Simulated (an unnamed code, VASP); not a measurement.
# LiF (Griceite): VASP beside the unnamed code

Aim: how closely do two programs agree when they are given the same cell, functional and k mesh?

Program: the unnamed code. Level of theory: plane waves, with VASP 6.6.1 beside it; single point at PBE. Results are calculated unless marked as measured.

## (1) Set-up

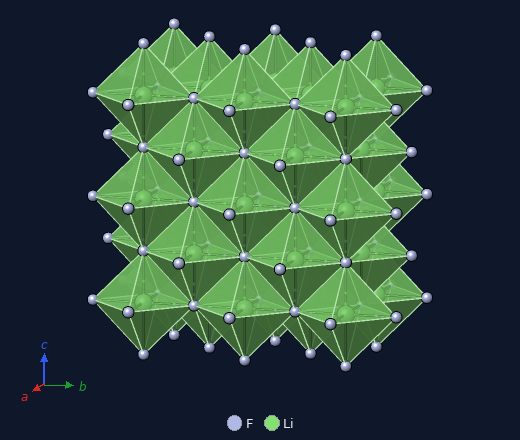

The starting structure, seen slightly off an axis (fluorine light blue, lithium green). 1×2×2 cells are drawn. This picture shows the conventional cell, with its axes. Some periodic images of atoms are drawn too.

## (2) the unnamed code: single point, PBE

The unnamed code runs on its default PAW (the set named soft_2) files.

A single point gives forces, pressure and levels at one fixed geometry, so differences don't come from the geometry; what else differs is listed under the comparison.

input.yaml reads:

```yaml
crystal:
  lattice:
    - [0.0, 2.014, 2.014]
    - [2.014, 0.0, 2.014]
    - [2.014, 2.014, 0.0]
  atoms:
    - { symbol: F, position: [0.5, 0.5, 0.5] }
    - { symbol: Li, position: [0.0, 0.0, 0.0] }
hamiltonian:
  xc: pbe
  pseudopotentials: { kind: paw }
kpoints:
  mp_grid: { grid: [8, 8, 8] }
scf:
  occupations: { method: gaussian, width: 0.01 }
  n_extra_bands: 4
output:
  forces: true
  stress: true
  eigenvalues: true
  write_density: true
  write_potential: true
  elf: true
  volumetric_format: npy
```

The run is started by

```console
dft run input.yaml --threads 2 --pin off --max-ram 4608MiB --backend cpu --events-out ev --progress --plain --runs-dir out
```

Numbers of over 12 decimals in the logs are rounded to 6 here.

Output:

```text
scf.n_extra_bands = 4 over 5 filled bands (N_el = 10.0): the run solves 9 bands
Engine: dft, aarch64-unknown-linux-gnu
Pseudopotentials: kind: paw
Pseudopotential: F, paw, valence charge 7, recommended cutoff 420 eV (normal), F.paw
Pseudopotential: Li, paw, valence charge 3, recommended cutoff 420 eV (normal), Li.paw
Functional definition: PBE
  parameter kappa = 0.804
  parameter beta = 0.066725
  exchange = pbe_x(kappa = kappa, mu = beta*pi^2/3)
  correlation = pbe_c(beta = beta)
Crystal: 2 atoms, lattice volume = 16.338 Å³
Basis set: ecut = 420 eV, 331 PW (Γ), exchange–correlation on 40×40×40 points (8 copies of the dense FFT grid, shifted against one another)
Bands: 9, of which v1, the nominal top of the filled ones, is band 5 counted from 1 (4 counted from 0)
Symmetry: 48 space group operations
Space group: Fm-3m (ITA 225), of the structure as read, at distance tolerance 2.5e-5 Å
k-points: 29 of 512
Non-local potential: F, projectors of the file, l = 0: 2, l = 1: 2, l = 2: 1
Non-local potential: Li, projectors of the file, l = 0: 3, l = 1: 2, l = 2: 1
PAW form: soft (Blöchl's): semilocal exchange-correlation on the pseudo side does not see the compensation charge
PAW one-centre angular grid: F, 110 points (default); XC on 64 Gauss nodes
PAW one-centre angular grid: Li, 110 points (default); XC on 64 Gauss nodes
Initial density: superposition of atomic densities (neutral atoms: chi_scale 0, normalization atom), corrected by the library's trained network
Initial wavefunctions: pseudopotential atomic-orbital guess
Functional: x = pbe(κ = 0.804, μ = 0.219515), c = pbe(β = 0.066725)
SCF iter   1: F=—  HF=-1016.167436 eV  |F-HF|=—  |Δ(HF+E_count)|=         —  Δρ=5.97e-4  dr2=1.70e-5  ethr=1.77e-3  ⟨swp⟩=5.7  Hψ=1633  notcnv=0
preconditioner: auto → none  [insulator: Δε(μ)=9.078 eV  Ē_g=22.683 eV  σ=0.010 eV  W_gap=1.00  n_scr=0 (ndim 8)  ℏωp=26.0 eV  f_vac=0.000  D(μ)=0.00/eV (n_scr^D=0)  ε∞_Penn≈2.3]
SCF iter   2: F=—  HF=-1016.167462 eV  |F-HF|=—  |Δ(HF+E_count)|=   2.56e-5  Δρ=8.38e-4  dr2=6.87e-5  ethr=1.70e-7  ⟨swp⟩=2.0  Hψ=725  notcnv=0
SCF iter   3: F=—  HF=-1016.167458 eV  |F-HF|=—  |Δ(HF+E_count)|=   3.71e-6  Δρ=4.19e-4  dr2=1.63e-5  ethr=1.70e-7  ⟨swp⟩=2.4  Hψ=354  notcnv=0
SCF iter   4: F=—  HF=-1016.167481 eV  |F-HF|=—  |Δ(HF+E_count)|=   2.31e-5  Δρ=2.20e-4  dr2=4.77e-6  ethr=1.63e-7  ⟨swp⟩=2.0  Hψ=477  notcnv=0
SCF iter   5: F=—  HF=-1016.167482 eV  |F-HF|=—  |Δ(HF+E_count)|=   2.11e-7  Δρ=1.37e-4  dr2=1.99e-6  ethr=4.77e-8  ⟨swp⟩=1.0  Hψ=261  notcnv=0
SCF iter   6: F=—  HF=-1016.167481 eV  |F-HF|=—  |Δ(HF+E_count)|=   4.26e-7  Δρ=5.53e-5  dr2=3.30e-7  ethr=1.99e-8  ⟨swp⟩=1.7  Hψ=315  notcnv=0
SCF iter   7: F=-1016.167481 eV  HF=-1016.167481 eV  |F-HF|=8.88e-9  |Δ(HF+E_count)|=   9.72e-8  Δρ=9.75e-6  dr2=1.04e-8  ethr=1.00e-9  ⟨swp⟩=4.3  Hψ=1177  notcnv=0
SCF 1 converged in 7 iterations: F = -1016.167481 eV  dr2 = 1.04e-8
  greatest PAW one-centre occupation: 1.000 electrons in one spin orbital (limit 2), on the Li atom at site 1 (counted from 0), in its partial waves of l = 0
SCF converged after 7 iterations
Free energy (F): -1016.167481 eV
Harris-Foulkes:  -1016.167481 eV  (|F-HF|=8.88e-9)
Internal energy: -1016.167481 eV  (E = F + TS)
E sigma→0 (E₀):  -1016.167481 eV
Fermi energy:    5.542539 eV
--- Per-component energies (eV) ---
  E_band       = -117.692637
  E_kinetic    = 230.623378
  E_local      = -640.971488  (includes V_loc(G=0)·N_el)
  E_nonlocal   = 40.377711
  E_hartree    = 224.577685
  E_xc         = -91.834846
  E_vxc        = -117.802054  (∫ρ·V_xc dr)
  E_paw        = -221.812452  (= ΣΔE_a)
  E_vpaw       = -79.074970  (= ΣTr[D̂ρ^β])
  E_aug_tail   = 0.002217  (compensation charges beyond the density's cutoff)
  E_ewald      = -557.129686
  E_smearing   = -0.000000  (= −TS)
  E_closure    = -0.000000  (closes the sum)
  Σ components = -1016.167481   (vs F -1016.167481, Δ=0.00e0)
--- Forces (eV/Å), atoms counted from 1 ---
  atom   1  F      0.00000000    -0.00000000    -0.00000000
  atom   2  Li    -0.00000000     0.00000000     0.00000000
  max |Σ_I F_I| component: 3.23e-29 eV/Å
--- Stress (GPa, compression-positive) ---
        2.117604       0.000000       0.000000
        0.000000       2.117604       0.000000
        0.000000       0.000000       2.117604
  P = ⅓ Tr σ = 2.1176 GPa (21.176 kbar)
--- Band table (eV; the first three rows and the last of 29) ---
  k-point 0: bands = ["-39.8903", "-18.9696", "0.9980", "0.9980", "0.9980", "10.0871", "24.9531", "24.9531", "24.9531"]
  k-point 1: bands = ["-39.8817", "-18.9101", "0.5635", "0.9634", "0.9634", "10.5270", "21.5985", "23.3338", "23.3338"]
  k-point 2: bands = ["-39.8612", "-18.7617", "-0.3697", "0.8820", "0.8820", "11.3525", "18.9536", "21.5574", "21.5574"]
  k-point 28: bands = ["-39.8160", "-18.3006", "-1.0725", "-1.0725", "0.2033", "16.0648", "16.0648", "18.4456", "20.2546"]
```

Run time: 0.34 s. Hardware: 2 threads of Arm Neoverse V2, shared host; peak memory 0.25 GiB; 0.55 s of CPU time.

Reading the cycles: dr2 is the Hartree energy of the density residual (eV), the measure of convergence; HF is the Harris–Foulkes estimate of the energy, which meets the free energy F at convergence.

The run ends at a pressure of 2.12 GPa.

## (3) VASP: single point, PBE

The same cell, functional, mesh and smearing now go to VASP, with its own data sets and cutoff.

Lines of VASP's logs that name or quote its potential files are left out.

INCAR reads:

```
SYSTEM = LiF
PREC = Accurate
ENCUT = 650
EDIFF = 1E-07
NELM = 100
ISMEAR = 0
SIGMA = 0.01
LREAL = .FALSE.
ALGO = Normal
GGA = PE
NBANDS = 11
LORBIT = 11
LWAVE = .FALSE.
LCHARG = .FALSE.
KPAR = 2
```

POSCAR reads:

```
LiF
1.0
    0.0000000000      2.0140000000      2.0140000000
    2.0140000000      0.0000000000      2.0140000000
    2.0140000000      2.0140000000      0.0000000000
F Li
1 1
Direct
    0.5000000000      0.5000000000      0.5000000000
    0.0000000000      0.0000000000      0.0000000000
```

KPOINTS reads:

```
Automatic mesh
0
Gamma
8 8 8
0 0 0
```

Potentials, in the order of the species: F and Li_sv (PBE family, release 64).

The run is started by

```console
mpirun -np 2 vasp_std
```

Output:

```text
[banner, memory and clock lines left out]
running    2 mpi-ranks, on    1 nodes
 distrk:  each k-point on    1 cores,    2 groups
 distr:  one band on    1 cores,    1 groups

 POSCAR found type information on POSCAR F Li
 POSCAR found :  2 types and       2 ions
 LDA part: xc-table for (Slater+PW92), standard interpolation
 POSCAR, INCAR and KPOINTS ok, starting setup
 FFT: planning ... GRIDC
 FFT: planning ... GRID_SOFT
 FFT: planning ... GRID
 WAVECAR not read
 entering main loop
       N       E                     dE             d eps       ncg     rms          rms(c)
DAV:   1     0.383505757419E+02    0.38351E+02   -0.63866E+03   646   0.109E+03
DAV:   2    -0.877413629443E+01   -0.47125E+02   -0.45867E+02   734   0.218E+02
DAV:   3    -0.101344400091E+02   -0.13603E+01   -0.13569E+01   829   0.341E+01
DAV:   4    -0.101499051548E+02   -0.15465E-01   -0.15463E-01   772   0.389E+00
DAV:   5    -0.101500296116E+02   -0.12446E-03   -0.12446E-03   851   0.260E-01    0.453E+00
DAV:   6    -0.963146212273E+01    0.51857E+00   -0.25716E+00   746   0.107E+01    0.141E+00
DAV:   7    -0.963534976588E+01   -0.38876E-02   -0.20969E-02   879   0.136E+00    0.870E-01
DAV:   8    -0.964169391260E+01   -0.63441E-02   -0.15959E-02   837   0.147E+00    0.118E-01
DAV:   9    -0.964169617316E+01   -0.22606E-05   -0.10360E-03   755   0.312E-01    0.454E-02
DAV:  10    -0.964178116721E+01   -0.84994E-04   -0.14962E-04   737   0.105E-01    0.154E-02
DAV:  11    -0.964178432689E+01   -0.31597E-05   -0.60399E-06   849   0.258E-02    0.215E-03
DAV:  12    -0.964178489500E+01   -0.56811E-06   -0.49504E-07   731   0.665E-03    0.831E-04
DAV:  13    -0.964178495568E+01   -0.60684E-07   -0.50072E-08   610   0.226E-03
   1 F= -.96417850E+01 E0= -.96417850E+01  d E =0.000000E+00
```

Parts of OUTCAR (step 3):

```text
ion  position               nearest neighbor table
   1  0.500  0.500  0.500-   2 2.01   2 2.01   2 2.01   2 2.01   2 2.01   2 2.01
   2  0.000  0.000  0.000-   1 2.01   1 2.01   1 2.01   1 2.01   1 2.01   1 2.01

  LATTYP: Found a face centered cubic cell.
 ALAT       =     4.0280000000

 Subroutine GETGRP returns: Found 48 space group operations
 (whereof 48 operations were pure point group operations)

The static configuration has the point symmetry O_h .

 Found     29 irreducible k-points:

   k-points           NKPTS =     29   k-points in BZ     NKDIM =     29   number of bands    NBANDS=     11

   dimension x,y,z NGX =    24 NGY =   24 NGZ =   24
   dimension x,y,z NGXF=    48 NGYF=   48 NGZF=   48

   ENCUT  =  650.0 eV  47.77 Ry    6.91 a.u.   5.92  5.92  5.92*2*pi/ulx,y,z

   NELECT =      10.0000    total number of electrons

 k-points in reciprocal lattice and weights: Automatic mesh
   0.00000000  0.00000000  0.00000000       0.002
   0.12500000  0.00000000  0.00000000       0.016
   0.25000000  0.00000000  0.00000000       0.016
   0.37500000  0.00000000  0.00000000       0.016
   0.50000000  0.00000000  0.00000000       0.008
   0.12500000  0.12500000  0.00000000       0.012
   0.25000000  0.12500000  0.00000000       0.047
   0.37500000  0.12500000  0.00000000       0.047
   0.50000000  0.12500000  0.00000000       0.047
[...]
-0.37500000  0.50000000  0.12500000       0.023
  -0.25000000  0.50000000  0.25000000       0.012

 average (electrostatic) potential at core
       1 -76.7736       2 -60.9630

 E-fermi :  -0.8091

 k-point     1 :       0.0000    0.0000    0.0000
  band No.  band energies     occupation
      1     -41.9367      2.00000
      2     -20.9986      2.00000
      3      -1.0255      2.00000
      4      -1.0255      2.00000
      5      -1.0255      2.00000
      6       8.0602      0.00000
      7      22.9448      0.00000
      8      22.9448      0.00000
      9      22.9459      0.00000
     10      23.3034      0.00000
    ...

 k-point     2 :       0.1250    0.0000    0.0000
  band No.  band energies     occupation
      1     -41.9281      2.00000
      2     -20.9389      2.00000
      3      -1.4611      2.00000
      4      -1.0607      2.00000
      5      -1.0607      2.00000
      6       8.4983      0.00000
      7      19.5639      0.00000
      8      21.3109      0.00000
      9      21.3109      0.00000
     10      24.6017      0.00000
    ...

 k-point     3 :       0.2500    0.0000    0.0000
  band No.  band energies     occupation
      1     -41.9074      2.00000
      2     -20.7893      2.00000
      3      -2.3953      2.00000
      4      -1.1427      2.00000
      5      -1.1427      2.00000
      6       9.3180      0.00000
      7      16.9170      0.00000
      8      19.5294      0.00000
      9      19.5294      0.00000
     10      25.9927      0.00000
    ...

  Total        0.1173272      0.1173272      0.1173272     -0.0000000      0.0000000     -0.0000000
  in kB       11.5053733     11.5053733     11.5053733     -0.0000000      0.0000000     -0.0000000
  external PRESSURE =      11.5053733 kB  Pullay stress =       0.0000000 kB

  energy-cutoff  :      650.00
  volume of cell :       16.34
      direct lattice vectors                 reciprocal lattice vectors
     0.000000000  2.014000000  2.014000000    -0.248262165  0.248262165  0.248262165
     2.014000000  0.000000000  2.014000000     0.248262165 -0.248262165  0.248262165
     2.014000000  2.014000000  0.000000000     0.248262165  0.248262165 -0.248262165

 POSITION                                       TOTAL-FORCE (eV/Angst)
 -----------------------------------------------------------------------------------
      2.01400      2.01400      2.01400         0.000000      0.000000      0.000000
      0.00000      0.00000      0.00000        -0.000000     -0.000000     -0.000000
 -----------------------------------------------------------------------------------
    total drift:                               -0.000000     -0.000000      0.000000

  FREE ENERGIE OF THE ION-ELECTRON SYSTEM (eV)
  ---------------------------------------------------
  free  energy   TOTEN  =        -9.6417849557 eV

  energy  without entropy=       -9.6417849557  energy(sigma->0) =       -9.64178496

 total charge
# of ion       s       p       d       tot
------------------------------------------
    1        1.724   4.414   0.000   6.138
    2        2.017   0.048   0.000   2.065
--------------------------------------------------
tot          3.741   4.462   0.000   8.203

[... 3 further parts left out ...]
```

The run ends at a pressure of 1.15 GPa.

## (4) Side by side

Known differences besides the PAW data sets themselves: the cutoff is 420 eV in the unnamed code and 650 eV in VASP; VASP leaves aspherical gradient terms in its spheres out (LASPH is not set), the unnamed code keeps them. Total energies have different zeros and are not compared.

The two programs side by side:

```csv
quantity,unnamed code,VASP,difference
pressure (GPa),2.12,1.15,+0.97
gap on the k mesh (eV),9.089,9.086,+0.003
```

The unnamed code's pressure holds a Pulay correction of 0.70 GPa; VASP's holds none.

## (5) Outcome

* difference in gap on the k mesh (single point, PBE): 0.0035 eV
* difference in pressure (single point, PBE): 0.97 GPa

**Reading.** The difference in pressure is 0.97 GPa (single point, PBE), at about the 1 GPa picked in this series as the mark of a large difference. How closely two codes agree says nothing of how well the functional describes the real material.

[Lines on the potential files, build, host, timing and source positions are cut from VASP's logs without a mark.]

[Logs are printed without paths, hosts, clocks, repeated set-up lines and the standing remarks that a program may print on its own settings, such as how far it seeks lower states.]

[Hosts, paths, dates, database ids (printed as entryN), source tags and the programs' standing remarks are cut or masked in the printed files.]
